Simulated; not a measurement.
**Run report: C12H11IO (charge −1), single-point calculation**

System: C12H11IO (diphenyliodonium hydroxide), charge −1, multiplicity 2.
Method: UKS BLYP-D4/def2-SVP.

The geometry comes from this level: PBE-D4/def2-SVP.

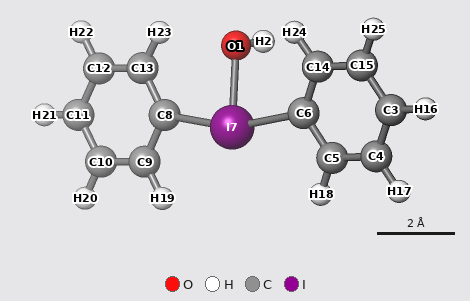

Figure 1. The structure as given in the input (ball-and-stick view, seen at a tilt; atoms are numbered from 1 in the order of the input).

### Input file
```yaml
crystal:
  periodic: [false, false, false]
  atoms:
    - {symbol: O, position_ang: [-0.834020, -0.903574, 1.077341]}
    - {symbol: H, position_ang: [-1.724701, -0.810653, 0.674706]}
    - {symbol: C, position_ang: [-1.542968, 4.239526, 2.179808]}
    - {symbol: C, position_ang: [-0.959385, 4.331032, 0.906262]}
    - {symbol: C, position_ang: [-0.484924, 3.170779, 0.268607]}
    - {symbol: C, position_ang: [-0.600290, 1.934489, 0.914524]}
    - {symbol: I, position_ang: [0.365578, 0.266400, -0.254001]}
    - {symbol: C, position_ang: [0.848348, -1.779971, -1.061541]}
    - {symbol: C, position_ang: [1.613092, -1.700437, -2.230656]}
    - {symbol: C, position_ang: [2.045716, -2.883554, -2.855593]}
    - {symbol: C, position_ang: [1.706298, -4.128922, -2.303232]}
    - {symbol: C, position_ang: [0.937900, -4.191060, -1.129296]}
    - {symbol: C, position_ang: [0.501627, -3.012494, -0.497309]}
    - {symbol: C, position_ang: [-1.180609, 1.826174, 2.184205]}
    - {symbol: C, position_ang: [-1.651048, 2.991581, 2.815334]}
    - {symbol: H, position_ang: [-1.917011, 5.146403, 2.679004]}
    - {symbol: H, position_ang: [-0.876545, 5.306579, 0.401883]}
    - {symbol: H, position_ang: [-0.027762, 3.243869, -0.734893]}
    - {symbol: H, position_ang: [1.878983, -0.720446, -2.668026]}
    - {symbol: H, position_ang: [2.646141, -2.828915, -3.777208]}
    - {symbol: H, position_ang: [2.042774, -5.056229, -2.791528]}
    - {symbol: H, position_ang: [0.674351, -5.168667, -0.695349]}
    - {symbol: H, position_ang: [-0.099336, -3.032052, 0.421111]}
    - {symbol: H, position_ang: [-1.256521, 0.838997, 2.659611]}
    - {symbol: H, position_ang: [-2.105678, 2.921166, 3.816226]}
basis:
  gaussian: {orbitals: def2-SVP, initial_orbitals: start.molden}
total_charge: -1
magnetization: {spin_polarized: true, initial_magnetization: 1}
hamiltonian: {xc: {name: BLYP}, dispersion: d4}
scf: {omitted_lower_state_checks: [starts]}
output: {orbitals: {seedname: orbitals}}
```

Run on 4 threads of Arm Neoverse V2, 23 GiB of memory available, shared host.

Run as:
```bash
dft run in.yaml --threads 4 --pin off --events-out ev --progress --plain --max-ram 6963MiB
```

### The program's output
```
Functional definition: BLYP
  name "BLYP"
  cite "Becke, Phys. Rev. A 38, 3098 (1988) doi:10.1103/PhysRevA.38.3098"
  cite "Lee, Yang & Parr, Phys. Rev. B 37, 785 (1988) doi:10.1103/PhysRevB.37.785"
  parameter beta = 0.0042
  parameter a = 0.04918
  parameter b = 0.132
  parameter c = 0.2533
  parameter d = 0.349
  exchange = b88_x(beta = beta)
  correlation = lyp_c(a = a, b = b, c = c, d = d)
these checks for a lower state are left out or cut short: starts
2993 factors; their error is unknown
mean field evaluation 1: about -22749.1155 eV, gradient 8.5e0 eV
mean field evaluation 2: about -22749.4755 eV, gradient 3.7e-1 eV
mean field evaluation 4: about -22749.3048 eV, gradient 2.0e-2 eV
mean field evaluation 8: about -22749.3048 eV, gradient 2.3e-5 eV
mean field -22749.30481454 eV, -836.0215319016 hartree, gradient 2.3e-5 eV, S^2 0.751334; 0 other end points of the search recorded, 0 dependent functions left out
reference -22749.30535115 eV, -836.0215516219 hartree; 59, 58 occupied and 204, 205 virtual orbitals, 2993 factors
Total energy: -22751.32548208 eV, -836.0957900643 hartree
Checks for a lower state left out: starts
```

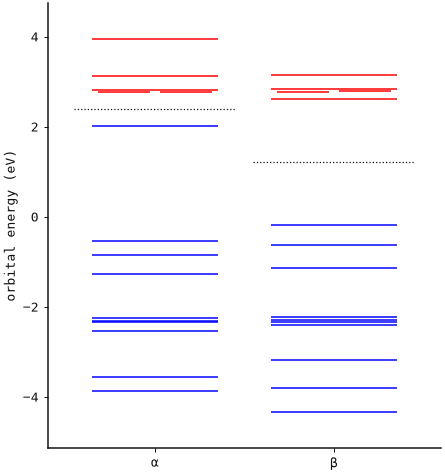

Figure 2. Orbital energies near the frontier for α and β spins; the dotted line parts filled from empty levels, and levels within 0.02 eV of each other stand side by side. α: highest filled 2.03 eV, lowest empty 2.76 eV, 0.73 eV apart; β: highest filled −0.19 eV, lowest empty 2.62 eV, 2.81 eV apart.

### Summary

```csv
quantity,value
outcome,converged
total energy,−22751.3255 eV
mean-field energy,−22749.3054 eV
dispersion energy,−2.0201 eV
⟨S²⟩,0.751
SCF solution under orbital rotations,stable
HOMO (either spin),2.03 eV
LUMO (either spin),2.62 eV
wall time,9.5 s (CPU time 35 s)
peak memory,0.91 GiB
```

The highest filled orbital lies above zero: either the extra electron isn't bound at this level, or the self-interaction error of the functional lifts the level.
